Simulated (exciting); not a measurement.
# X-ray absorption near the Al K edge of Al₂O₃, electron and core hole interacting

Al₂O₃ in the trigonal space group R3m, a = 3.002 Å and c = 17.300 Å. The absorbing Al atom has five O at 1.73 to 1.96 Å as nearest neighbours. The all-electron program exciting solved the Bethe–Salpeter equation for the Al K edge on LDA bands, with 18 empty bands on 4 × 4 × 4 k-points and a Lorentzian half width of 0.45 eV. The curves differ in how much of the interaction between the excited electron and the core hole they keep.

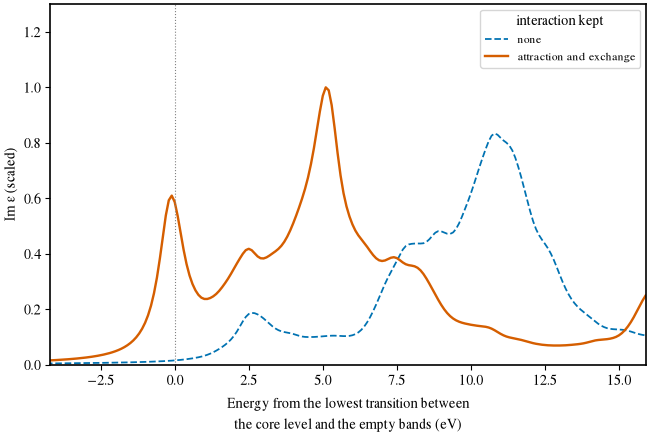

In the range drawn the curve without any interaction is highest at 10.8 eV, the one with the full interaction at 5.1 eV. Of the absorption drawn, the part below 3 eV rises from 6 to 29 %: the attraction between the electron and the hole moves weight down. The first bright line lies 0.2 eV below the plot's zero, too little on such a mesh to tell whether the core hole binds the electron. On 64 k-points such energies aren't converged. Leaving out the exchange part of the interaction changes the curve by at most 1 % of its height. Small wiggles at higher energy come partly from the coarse mesh. The computed onset is no measured edge energy, so only energy differences are shown. The crystal has two inequivalent Al sites; this is one of them. This is not the usual form of Al₂O₃, which has the space group R3̄c.

What the underlying runs cost (exciting, LDA, LAPW, Al2O3, 5 atoms, k-mesh 4×4×4), on shared hosts:

| run | empty bands | hardware | wall time |
| --- | --- | --- | --- |
| SCF | – | 4 MPI ranks of Arm Neoverse V2 | 81 s |
| core-level BSE, from stored matrix elements | 18 | 4 MPI ranks of Arm Neoverse V2 | 11 min |
| independent-particle core spectrum, from stored matrix elements | 18 | 4 threads of Arm Neoverse V2 | 1.5 s |
| core-level BSE without exchange, from stored matrix elements | 18 | 4 threads of Arm Neoverse V2 | 9 s |

Each time is that of one step. Some steps read the files of earlier runs, which need not all be listed here.
